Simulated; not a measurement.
# MnO₂ monolayer: how its atoms lie

MnO₂ monolayer; a = 2.857 Å in the plane. The picture shows the structure after relaxing the atoms with PBEsol+U.

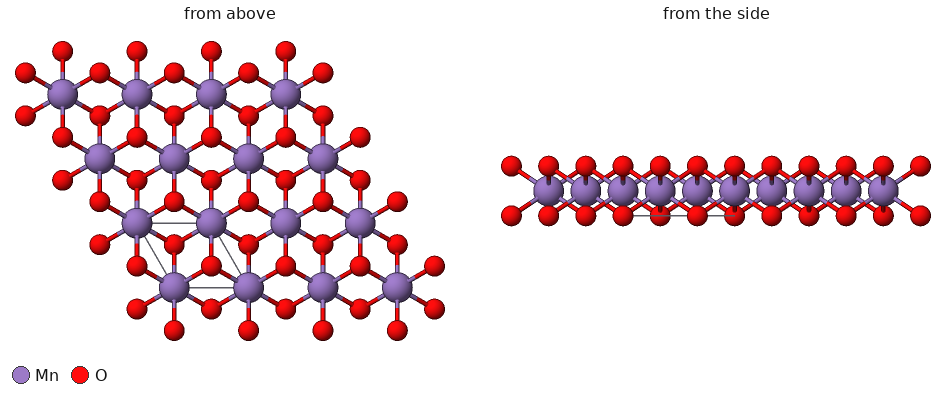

From bottom to top the planes hold O, Mn, O, and the layer measures 1.91 Å from the lowest to the highest nuclei. Around each Mn lie six O, at the corners of a distorted octahedron, 1.91 Å away. Seen from above, the upper and lower neighbours of Mn show at different places, turned by about 60°, which tells the octahedron from a prism.

Cost of the run (relaxation of atoms, PBEsol+U, spin-polarised, MnO2, 3 atoms, k-mesh 10×10×1, cutoff 420 eV): 3.5 s of wall time on 4 threads of Arm Neoverse V1, shared host.
